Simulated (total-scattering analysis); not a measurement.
# Heating the corundum-type solid solution (Al₀.₅₈,Cr₀.₄₂)₂O₃: energy and volume

720 atoms of the corundum-type solid solution (Al₀.₅₈,Cr₀.₄₂)₂O₃ were heated step by step at zero pressure. The method: classical molecular dynamics, Morse and Coulomb pair potential with partial charges (Pedone, Malavasi, Menziani, Cormack and Segre, J. Phys. Chem. B 110, 11780 (2006)). Each point is an average over 5.2 ps; the energy holds the mean potential energy and 3/2 kT of motion. The runs at 2160 and 3180 K are left out, neither a sound crystal nor a full liquid.

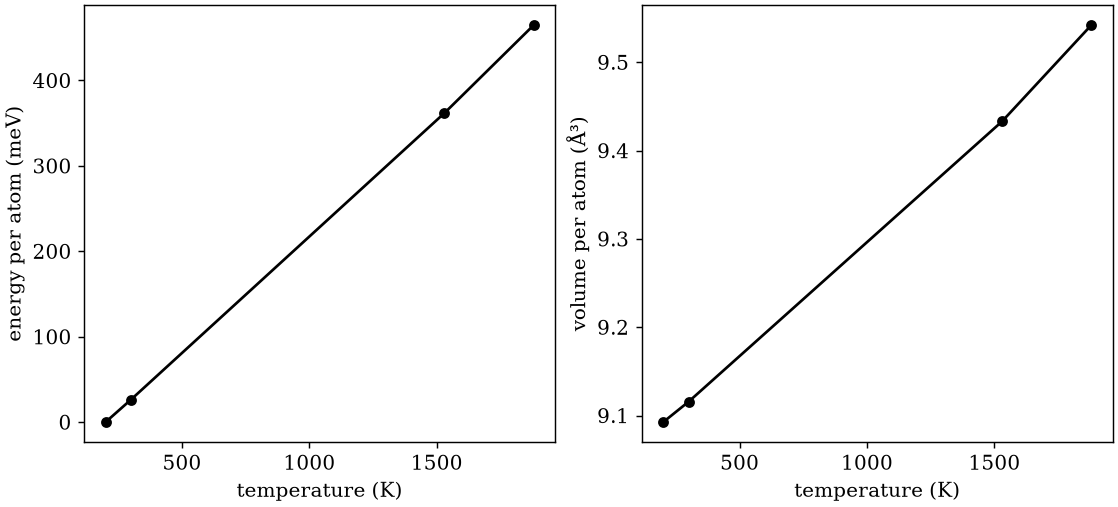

In the crystal the energy rises in a nearly straight line. Up to 1530 K its slope is 3.16 k per atom (k is Boltzmann's constant). Classical mechanics gives 3 k for atoms on harmonic springs, half in motion and half in the springs: the rule of Dulong and Petit. The small difference comes from forces that aren't quite harmonic. Quantum effects, which this run leaves out, would lower it at low temperature. The volume per atom grows with it. A straight line up to 1530 K means a linear expansion coefficient of 9.3 × 10⁻⁶ per K (a third of the relative slope of the volume). That is this potential's value, not a measured one. None of the runs shown melted in its few picoseconds. A small perfect crystal without a surface can be heated well beyond its melting point before it melts.

| T (K) | state | energy from the first point (meV/atom) | volume (Å³/atom) |
| --- | --- | --- | --- |
| 200 | crystal | 0.0 | 9.093 |
| 300 | crystal | 26.4 | 9.116 |
| 1530 | crystal | 361.8 | 9.433 |
| 1880 | crystal | 464.7 | 9.542 |

Unless a measurement is named, the values are calculated.

Cost of the run (LAMMPS, dynamics of 58218 steps in all, Al83Cr61O216, 720 atoms): 3.6 min of wall time on 1 thread of AMD EPYC 9R45 (Zen 5), shared host.
